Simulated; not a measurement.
# Phonons of Pt

Pt in the cubic space group Fm3̄m; a = 3.894 Å. Frequencies computed with LDA from force constants that density-functional perturbation theory gave on 4 × 4 × 4 wavevectors, at the computed lattice constants. The density of states is smoothed a little.

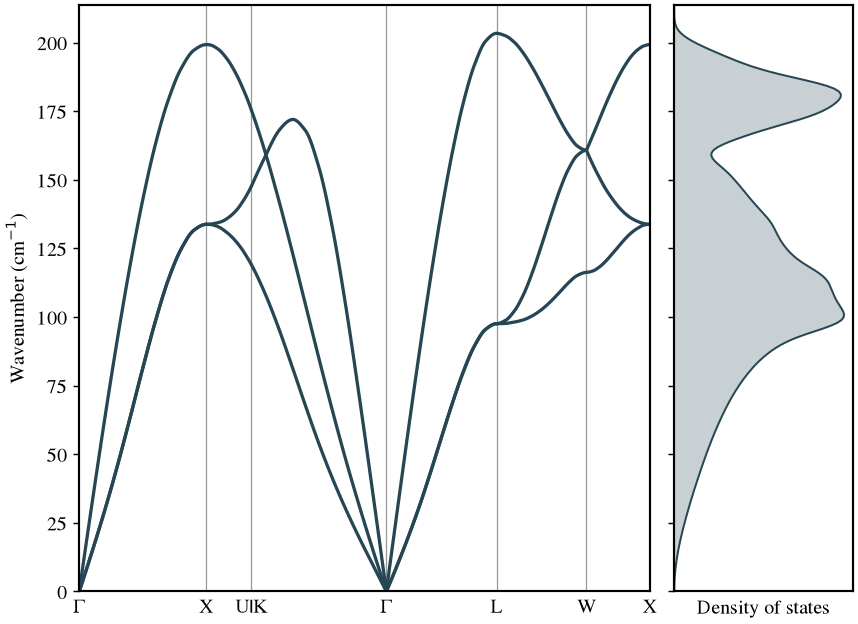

## Exercises

1. How many atoms does the primitive cell hold, judging by the number of branches?
2. What is the highest frequency on the path, in cm⁻¹ and in meV?
3. Which of the acoustic branches coincide along a line from Γ?
4. What do the slopes of the acoustic branches at Γ tell?

## Answers

1. One: there are 3 branches, three for each atom.
2. 203 cm⁻¹, which is 25.2 meV.
3. Along Γ–X, for example, the two lowest branches coincide: they are the transverse acoustic pair, which reaches 134 cm⁻¹ at X.
4. The slopes of the acoustic branches next to Γ give speeds of sound towards X of 1.7 km/s for the two transverse waves and 3.7 km/s for the longitudinal one.

Measured cost: 5.8 min on 4 threads of Arm Neoverse V1, shared host (DFPT phonons, LDA, Pt, 1 atom, k-mesh 24×24×24, cutoff 420 eV, q-mesh 4×4×4).
